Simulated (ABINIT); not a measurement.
# A GW chain in ABINIT: BP (P6_3mc), part 2 of 3

How does a plane-wave GW calculation on BP (P6_3mc) run from the first input to the gap?

ABINIT 10.8.3; LDA and many-body steps on it, plane waves. Known limits of the many-body steps: not at the basis limit; coarse k mesh.

So far. Step 2 (Ground state): The gap is indirect, with the least direct gap 1.80 eV higher.

**3. Bands along the symmetry lines**

Level of this step: DFT, LDA, plane waves, norm-conserving pseudopotentials (ABINIT).

Levels along a band path, at the cheap level, show where the edges lie and whether the meshes to come will hold them.

The input, run.abi:

```
acell 3*1.0 Angstrom
rprim 
  3.188315636131 0.000000000018 0.000000000000
  -1.594157818081 2.761162336164 0.000000000000
  0.000000000000 0.000000000000 5.290073530000
ntypat 2
znucl 5 15
natom 4
typat 1 1 2 2
xred 
  0.666666666667 0.333333333333 0.500407340000
  0.333333333333 0.666666666667 0.000407340000
  0.666666666667 0.333333333333 0.874592660000
  0.333333333333 0.666666666667 0.374592660000
pp_dirpath "pseudos"
pseudos "B.upf, P.upf"
ecut 34
iscf -2
irdden 1
kptopt 0
nkpt 75
kpt 
  0.00000000 0.00000000 0.00000000
  0.06250000 0.00000000 0.00000000
  0.12500000 0.00000000 0.00000000
  0.18750000 0.00000000 0.00000000
  0.25000000 0.00000000 0.00000000
  0.31250000 0.00000000 0.00000000
  0.37500000 0.00000000 0.00000000
  0.43750000 0.00000000 0.00000000
  0.50000000 0.00000000 0.00000000
  0.47916667 0.04166667 0.00000000
  0.45833333 0.08333333 0.00000000
  0.43750000 0.12500000 0.00000000
  0.41666666 0.16666666 0.00000000
  0.39583333 0.20833333 0.00000000
  0.37500000 0.25000000 0.00000000
  0.35416666 0.29166666 0.00000000
  0.33333333 0.33333333 0.00000000
  0.29166666 0.29166666 0.00000000
  0.25000000 0.25000000 0.00000000
  0.20833333 0.20833333 0.00000000
  0.16666666 0.16666666 0.00000000
  0.12500000 0.12500000 0.00000000
  0.08333333 0.08333333 0.00000000
  0.04166667 0.04166667 0.00000000
  0.00000000 0.00000000 0.00000000
  0.00000000 0.00000000 0.06250000
  0.00000000 0.00000000 0.12500000
  0.00000000 0.00000000 0.18750000
  0.00000000 0.00000000 0.25000000
  0.00000000 0.00000000 0.31250000
  0.00000000 0.00000000 0.37500000
  0.00000000 0.00000000 0.43750000
  0.00000000 0.00000000 0.50000000
  0.06250000 0.00000000 0.50000000
  0.12500000 0.00000000 0.50000000
  0.18750000 0.00000000 0.50000000
  0.25000000 0.00000000 0.50000000
  0.31250000 0.00000000 0.50000000
  0.37500000 0.00000000 0.50000000
  0.43750000 0.00000000 0.50000000
  0.50000000 0.00000000 0.50000000
  0.47916667 0.04166667 0.50000000
  0.45833333 0.08333333 0.50000000
  0.43750000 0.12500000 0.50000000
  0.41666666 0.16666666 0.50000000
  0.39583333 0.20833333 0.50000000
  0.37500000 0.25000000 0.50000000
  0.35416666 0.29166666 0.50000000
  0.33333333 0.33333333 0.50000000
  0.29166666 0.29166666 0.50000000
  0.25000000 0.25000000 0.50000000
  0.20833333 0.20833333 0.50000000
  0.16666666 0.16666666 0.50000000
  0.12500000 0.12500000 0.50000000
  0.08333333 0.08333333 0.50000000
  0.04166667 0.04166667 0.50000000
  0.00000000 0.00000000 0.50000000
  0.50000000 0.00000000 0.50000000
  0.50000000 0.00000000 0.43750000
  0.50000000 0.00000000 0.37500000
  0.50000000 0.00000000 0.31250000
  0.50000000 0.00000000 0.25000000
  0.50000000 0.00000000 0.18750000
  0.50000000 0.00000000 0.12500000
  0.50000000 0.00000000 0.06250000
  0.50000000 -0.00000000 0.00000000
  0.33333333 0.33333333 0.50000000
  0.33333333 0.33333333 0.43750000
  0.33333333 0.33333333 0.37500000
  0.33333333 0.33333333 0.31250000
  0.33333333 0.33333333 0.25000000
  0.33333333 0.33333333 0.18750000
  0.33333333 0.33333333 0.12500000
  0.33333333 0.33333333 0.06250000
  0.33333333 0.33333333 0.00000000
istwfk *1
nband 15
nbdbuf 2
tolwfr 1e-08
nstep 40
prtwf 0
prtvol 0
indata_prefix "in"
outdata_prefix "out"
tmpdata_prefix "tmp"
```

Started as:

```sh
$ OMP_NUM_THREADS=1 mpirun -n 4 abinit run.abi > log
```

Numbers of over 12 decimals in the logs are rounded to 6 here.

Output:

```text
.Version 10.8.3 of ABINIT. v10.8.2 released Aug 2026.

 Symmetries : space group P6_3 m c (#186); Bravais hP (primitive hexag.)
[... echo of the input left out ...]
== DATASET  1 ==================================================================
-   mpi_nproc: 4, omp_nthreads: 1 (-1 if OMP is not activated)

--- !DatasetInfo
iteration_state: {dtset: 1, }
dimensions: {natom: 4, nkpt: 75, mband: 15, nsppol: 1, nspinor: 1, nspden: 1, mpw: 3006, }
cutoff_energies: {ecut:  34.0, pawecutdg:  -1.0, }
electrons: {nelect:   1.60000000E+01, charge:   0.00000000E+00, occopt:   1.00000000E+00, tsmear:   1.00000000E-02, }

 Real(R)+Recip(G) space primitive vectors, cartesian coordinates (Bohr,Bohr^-1):
 R(1)=  6.0250434  0.0000000  0.0000000  G(1)=  0.1659739  0.0958251  0.0000000
 R(2)= -3.0125217  5.2178406  0.0000000  G(2)=  0.0000000  0.1916502  0.0000000
 R(3)=  0.0000000  0.0000000  9.9967902  G(3)=  0.0000000  0.0000000  0.1000321
 Unit cell volume ucvol=  3.1427625E+02 bohr^3
 Angles (23,13,12)=  9.00000000E+01  9.00000000E+01  1.20000000E+02 degrees

 getcut: wavevector=  0.0000  0.0000  0.0000  ngfft=  32  32  54
         ecut(hartree)=     34.000   => boxcut(ratio)=   2.02342

--- Pseudopotential description ------------------------------------------------
- B Generated using ONCVPSP code by D. R. Hamann
-  5.00000   3.00000  180309                  znucl, zion, pspdat
12 -1012 1 -1 1498                            pspcod,pspxc,lmax,lloc,mmax
     nproj     2     2     0
  pspatm : epsatm=    3.19369156
         --- l  ekb(1:nproj) -->
             0    8.437831    1.245441
             1   -3.670611   -0.766497
 pspatm: atomic psp has been read  and splines computed

- P Generated using ONCVPSP code by D. R. Hamann
- 15.00000   5.00000  180309                  znucl, zion, pspdat
12 -1012 2 -1 1298                            pspcod,pspxc,lmax,lloc,mmax
     nproj     2     2     2
  pspatm : epsatm=    7.03163270
         --- l  ekb(1:nproj) -->
             0    6.795192    1.078292
[...]
pspatm: atomic psp has been read  and splines computed

--------------------------------------------------------------------------------

================================================================================
 prteigrs : about to open file out_EIG
 Non-SCF case, kpt    1 (  0.00000  0.00000  0.00000), residuals and eigenvalues=
  7.18E-09  2.76E-09  7.13E-09  4.10E-09  7.85E-09  7.82E-09  3.89E-09  7.78E-09
  2.27E-09  5.06E-09  4.40E-09  7.10E-09  4.84E-09  6.50E-09  4.33E-06
 -2.9922E-01 -1.8008E-01 -6.4217E-02  2.0195E-01  2.0195E-01  2.6336E-01
  2.7940E-01  2.7940E-01  3.7971E-01  3.7971E-01  3.9606E-01  3.9734E-01
[...]
Non-SCF case, kpt    2 (  0.06250  0.00000  0.00000), residuals and eigenvalues=
  9.06E-09  9.87E-09  6.24E-09  4.34E-09  7.29E-09  2.73E-09  7.30E-09  3.22E-09
[...]
Non-SCF case, kpt   74 (  0.33333  0.33333  0.06250), residuals and eigenvalues=
[...]
Non-SCF case, kpt   75 (  0.33333  0.33333  0.00000), residuals and eigenvalues=
[...]
-1.3951E-01 -1.3951E-01  2.7906E-03  1.1175E-02  1.1175E-02  9.4802E-02
  9.4802E-02  1.0251E-01  3.1339E-01  5.4665E-01  5.4665E-01  5.5833E-01
[...]
--- !ResultsGS
iteration_state: {dtset: 1, }
comment   : Summary of ground state results
lattice_vectors:
- [  6.0250434,   0.0000000,   0.0000000, ]
- [ -3.0125217,   5.2178406,   0.0000000, ]
- [  0.0000000,   0.0000000,   9.9967902, ]
lattice_lengths: [   6.02504,    6.02504,    9.99679, ]
lattice_angles: [ 90.000,  90.000, 120.000, ] # degrees, (23, 13, 12)
lattice_volume:   3.1427625E+02
convergence: {deltae:  0.000E+00, res2:  0.000E+00, residm:  9.999E-09, diffor:  0.000E+00, }
etotal    :  -1.98888109E+01
entropy   :   0.00000000E+00
fermie    :   2.79400463E-01
cartesian_stress_tensor: null
pressure_GPa: null
xred      :
- [  6.6667E-01,   3.3333E-01,   5.0041E-01,  B]
- [  3.3333E-01,   6.6667E-01,   4.0734E-04,  B]
- [  6.6667E-01,   3.3333E-01,   8.7459E-01,  P]
- [  3.3333E-01,   6.6667E-01,   3.7459E-01,  P]
cartesian_forces: null
force_length_stats: {min: null, max: null, mean: null, }

 Integrated electronic density in atomic spheres:
 ------------------------------------------------
 Atom  Sphere_radius  Integrated_density
[...]
================================================================================

 ----iterations are completed or convergence reached----

 Mean square residual over all n,k,spin=   51.331E-10; max=  99.995E-10
 reduced coordinates (array xred) for    4 atoms
[...]
0.666666666667      0.333333333333      0.874592660000
       0.333333333333      0.666666666667      0.374592660000

 cartesian coordinates (angstrom) at end:
    1      1.594158     0.920387     2.647192
    2     -1.033e-11     1.840775     0.00215486
    3      1.594158     0.920387     4.626659
    4     -1.033e-11     1.840775     1.981623
 length scales=  1.889726125908  1.889726125908  1.889726125908 bohr
              =  1.000000000000  1.000000000000  1.000000000000 angstroms
 prteigrs : about to open file out_EIG
 Eigenvalues (hartree) for nkpt=  75  k points:
 kpt#   1, nband= 15, wtk=  1.00000, kpt=  0.0000  0.0000  0.0000 (reduced coord)
[...]
kpt#   2, nband= 15, wtk=  1.00000, kpt=  0.0625  0.0000  0.0000 (reduced coord)
[...]
kpt#   3, nband= 15, wtk=  1.00000, kpt=  0.1250  0.0000  0.0000 (reduced coord)
[...]
kpt#  74, nband= 15, wtk=  1.00000, kpt=  0.3333  0.3333  0.0625 (reduced coord)
  -0.13917   -0.13917    0.00341    0.00833    0.00833    0.09852    0.09852    0.10073
   0.31648    0.53232    0.53232    0.55800    0.57102    0.57102    0.61615
 kpt#  75, nband= 15, wtk=  1.00000, kpt=  0.3333  0.3333  0.0000 (reduced coord)
  -0.13951   -0.13951    0.00279    0.01117    0.01117    0.09480    0.09480    0.10251
   0.31339    0.54665    0.54665    0.55833    0.57058    0.57058    0.60290

== END DATASET(S) ==============================================================
================================================================================

 -outvars: echo values of variables after computation  --------
            nband          15
             nkpt          75
          spgroup         186
 [... the other variables as echoed above ...]

 Calculation completed.
```

Run time: 9.1 s. Hardware: 4 MPI ranks of Arm Neoverse V2, shared host; peak memory 0.29 GiB; 36 s of CPU time.

This step gave:

* gap: 0.9249 eV
* k of the valence top: 0, 0, 0
* k of the conduction bottom: 0.3333, 0.3333, 0
* least direct gap: 2.730 eV

The gap is 0.925 eV, as in the run before at this level.

Electronic bands along the path, in eV, zero at the top of the highest filled band; v1 is the highest filled band, c1 the lowest empty one:

```
    point     v4     v3     v2     v1    c1    c2    c3    c4
        Γ  -2.11  -0.44   0.00   0.00  2.73  2.73  3.17  3.21
        M  -6.41  -4.34  -4.25  -2.06  1.13  3.70  4.45  4.66
        K  -7.30  -5.02  -5.02  -4.81  0.92  7.27  7.27  7.59
        Γ  -2.11  -0.44   0.00   0.00  2.73  2.73  3.17  3.21
        A  -1.28  -1.28  -1.28  -1.28  3.67  3.67  4.13  4.13
        L  -3.44  -3.44  -3.32  -3.32  2.12  2.12  2.67  2.67
        H  -6.50  -6.50  -2.85  -2.85  3.13  3.13  4.78  4.78
        A  -1.28  -1.28  -1.28  -1.28  3.67  3.67  4.13  4.13
jump to L  -3.44  -3.44  -3.32  -3.32  2.12  2.12  2.67  2.67
        M  -6.41  -4.34  -4.25  -2.06  1.13  3.70  4.45  4.66
jump to H  -6.50  -6.50  -2.85  -2.85  3.13  3.13  4.78  4.78
        K  -7.30  -5.02  -5.02  -4.81  0.92  7.27  7.27  7.59
```

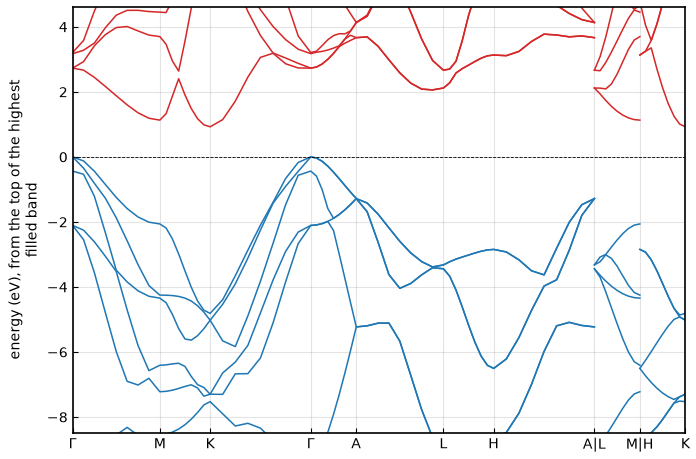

Electronic bands along the path; lines of filled and empty bands in two colours.

**4. Empty states on the mesh, 3×3×2 mesh, 55 bands**

The sums over transitions need many empty states on a uniform mesh; this step solves for them.

The input, run.abi:

```
acell 3*1.0 Angstrom
rprim 
  3.188315636131 0.000000000018 0.000000000000
  -1.594157818081 2.761162336164 0.000000000000
  0.000000000000 0.000000000000 5.290073530000
ntypat 2
znucl 5 15
natom 4
typat 1 1 2 2
xred 
  0.666666666667 0.333333333333 0.500407340000
  0.333333333333 0.666666666667 0.000407340000
  0.666666666667 0.333333333333 0.874592660000
  0.333333333333 0.666666666667 0.374592660000
pp_dirpath "pseudos"
pseudos "B.upf, P.upf"
ecut 34
ngkpt 3 3 2
nshiftk 1
shiftk 0 0 0
kptopt 1
chksymbreak 0
iscf -2
irdden 1
istwfk *1
nband 55
nbdbuf 4
tolwfr 1e-09
nstep 60
prtvol 0
indata_prefix "in"
outdata_prefix "out"
tmpdata_prefix "tmp"
```

Output:

```text
.Version 10.8.3 of ABINIT. v10.8.2 released Aug 2026.

 Symmetries : space group P6_3 m c (#186); Bravais hP (primitive hexag.)
[... echo of the input left out ...]
== DATASET  1 ==================================================================
-   mpi_nproc: 4, omp_nthreads: 1 (-1 if OMP is not activated)

--- !DatasetInfo
iteration_state: {dtset: 1, }
dimensions: {natom: 4, nkpt: 6, mband: 55, nsppol: 1, nspinor: 1, nspden: 1, mpw: 2994, }
cutoff_energies: {ecut:  34.0, pawecutdg:  -1.0, }
electrons: {nelect:   1.60000000E+01, charge:   0.00000000E+00, occopt:   1.00000000E+00, tsmear:   1.00000000E-02, }

 Real(R)+Recip(G) space primitive vectors, cartesian coordinates (Bohr,Bohr^-1):
 R(1)=  6.0250434  0.0000000  0.0000000  G(1)=  0.1659739  0.0958251  0.0000000
 R(2)= -3.0125217  5.2178406  0.0000000  G(2)=  0.0000000  0.1916502  0.0000000
 R(3)=  0.0000000  0.0000000  9.9967902  G(3)=  0.0000000  0.0000000  0.1000321
 Unit cell volume ucvol=  3.1427625E+02 bohr^3
 Angles (23,13,12)=  9.00000000E+01  9.00000000E+01  1.20000000E+02 degrees

 getcut: wavevector=  0.0000  0.0000  0.0000  ngfft=  32  32  54
         ecut(hartree)=     34.000   => boxcut(ratio)=   2.02342

--- Pseudopotential description ------------------------------------------------
- B Generated using ONCVPSP code by D. R. Hamann
-  5.00000   3.00000  180309                  znucl, zion, pspdat
12 -1012 1 -1 1498                            pspcod,pspxc,lmax,lloc,mmax
     nproj     2     2     0
  pspatm : epsatm=    3.19369156
         --- l  ekb(1:nproj) -->
             0    8.437831    1.245441
             1   -3.670611   -0.766497
 pspatm: atomic psp has been read  and splines computed

- P Generated using ONCVPSP code by D. R. Hamann
- 15.00000   5.00000  180309                  znucl, zion, pspdat
12 -1012 2 -1 1298                            pspcod,pspxc,lmax,lloc,mmax
     nproj     2     2     2
  pspatm : epsatm=    7.03163270
         --- l  ekb(1:nproj) -->
             0    6.795192    1.078292
[...]
pspatm: atomic psp has been read  and splines computed

--------------------------------------------------------------------------------

================================================================================
 prteigrs : about to open file out_EIG
 Non-SCF case, kpt    1 (  0.00000  0.00000  0.00000), residuals and eigenvalues=
  2.82E-10  1.88E-10  6.82E-10  7.93E-11  1.46E-10  1.94E-10  1.01E-10  4.47E-10
  1.44E-10  3.87E-10  7.06E-10  3.68E-10  3.73E-10  6.42E-10  2.68E-10  2.29E-10
  6.52E-10  2.39E-10  5.62E-10  5.49E-10  2.26E-10  9.11E-10  5.32E-10  4.47E-10
[...]
3.83E-10  7.82E-10  8.40E-10  7.49E-10  3.37E-09  2.55E-07  1.08E-04
 -2.9922E-01 -1.8008E-01 -6.4217E-02  2.0195E-01  2.0195E-01  2.6336E-01
  2.7940E-01  2.7940E-01  3.7971E-01  3.7971E-01  3.9606E-01  3.9734E-01
  4.9041E-01  4.9041E-01  5.6427E-01  6.2011E-01  6.2011E-01  6.5184E-01
[...]
1.6591E+00  1.6591E+00  1.7205E+00  1.7205E+00  1.8399E+00  1.8399E+00
  1.8755E+00  1.8764E+00  1.9747E+00  1.9981E+00  1.9981E+00  2.0713E+00
  2.0720E+00
 prteigrs : prtvol=0 or 1, do not print more k-points.

--- !ResultsGS
iteration_state: {dtset: 1, }
comment   : Summary of ground state results
lattice_vectors:
- [  6.0250434,   0.0000000,   0.0000000, ]
- [ -3.0125217,   5.2178406,   0.0000000, ]
- [  0.0000000,   0.0000000,   9.9967902, ]
lattice_lengths: [   6.02504,    6.02504,    9.99679, ]
lattice_angles: [ 90.000,  90.000, 120.000, ] # degrees, (23, 13, 12)
lattice_volume:   3.1427625E+02
convergence: {deltae:  0.000E+00, res2:  0.000E+00, residm:  9.965E-10, diffor:  0.000E+00, }
etotal    :  -1.98888109E+01
entropy   :   0.00000000E+00
fermie    :   2.79400463E-01
cartesian_stress_tensor: null
pressure_GPa: null
xred      :
- [  6.6667E-01,   3.3333E-01,   5.0041E-01,  B]
- [  3.3333E-01,   6.6667E-01,   4.0734E-04,  B]
- [  6.6667E-01,   3.3333E-01,   8.7459E-01,  P]
- [  3.3333E-01,   6.6667E-01,   3.7459E-01,  P]
cartesian_forces: null
force_length_stats: {min: null, max: null, mean: null, }

 Integrated electronic density in atomic spheres:
 ------------------------------------------------
 Atom  Sphere_radius  Integrated_density
[...]
================================================================================

 ----iterations are completed or convergence reached----

 Mean square residual over all n,k,spin=   48.244E-11; max=  99.655E-11
 reduced coordinates (array xred) for    4 atoms
[...]
0.666666666667      0.333333333333      0.874592660000
       0.333333333333      0.666666666667      0.374592660000

 cartesian coordinates (angstrom) at end:
    1      1.594158     0.920387     2.647192
    2     -1.033e-11     1.840775     0.00215486
    3      1.594158     0.920387     4.626659
    4     -1.033e-11     1.840775     1.981623
 length scales=  1.889726125908  1.889726125908  1.889726125908 bohr
              =  1.000000000000  1.000000000000  1.000000000000 angstroms
 prteigrs : about to open file out_EIG
 Eigenvalues (hartree) for nkpt=   6  k points:
 kpt#   1, nband= 55, wtk=  0.05556, kpt=  0.0000  0.0000  0.0000 (reduced coord)
[...]
1.27100    1.28849    1.29975    1.43748    1.47428    1.49343    1.49343    1.51991
   1.53774    1.53774    1.65910    1.65910    1.72045    1.72045    1.83988    1.83988
   1.87549    1.87637    1.97467    1.99807    1.99807    2.07131    2.07202
 prteigrs : prtvol=0 or 1, do not print more k-points.

== END DATASET(S) ==============================================================
================================================================================

 -outvars: echo values of variables after computation  --------
            nband          55
             nkpt           6
          spgroup         186
 [... the other variables as echoed above ...]

 Calculation completed.
```

It took 6.3 s on 4 MPI ranks; peak memory 0.26 GiB; 25 s of CPU time.

Numbers from this step:

* gap: 0.9249 eV
* k of the valence top: 0, 0, 0
* k of the conduction bottom: 0.3333, 0.3333, 0
* least direct gap: 2.730 eV
* k points computed: 6
* lowest point of the top converged band, above the valence top: 40.50 eV

On this mesh the gap is 0.925 eV.

(Continued in part 3 of 3.)

[Paths, hosts, dates, memory and timing lines, banners, echoed tables and standing remarks are left out of the program output.]

[Logs are printed without paths, hosts, clocks, repeated set-up lines and the standing remarks that a program may print on its own settings, such as how far it seeks lower states.]

[Runs of the session that timed out or met a known fault of the program may be left out.]

[Hosts, paths, dates, database ids (printed as entryN), source tags and the programs' standing remarks are cut or masked in the printed files.]

[G0W0 gaps are taken among the corrected bands and points alone; a level outside them can change the order at an edge.]

[Where the unnamed code stands beside ABINIT at settings called matched, ABINIT's density can come from a denser mesh and the files from another edition; pairs whose starting gaps differed by over 0.03 eV were left out, so agreement reads better than it is.]
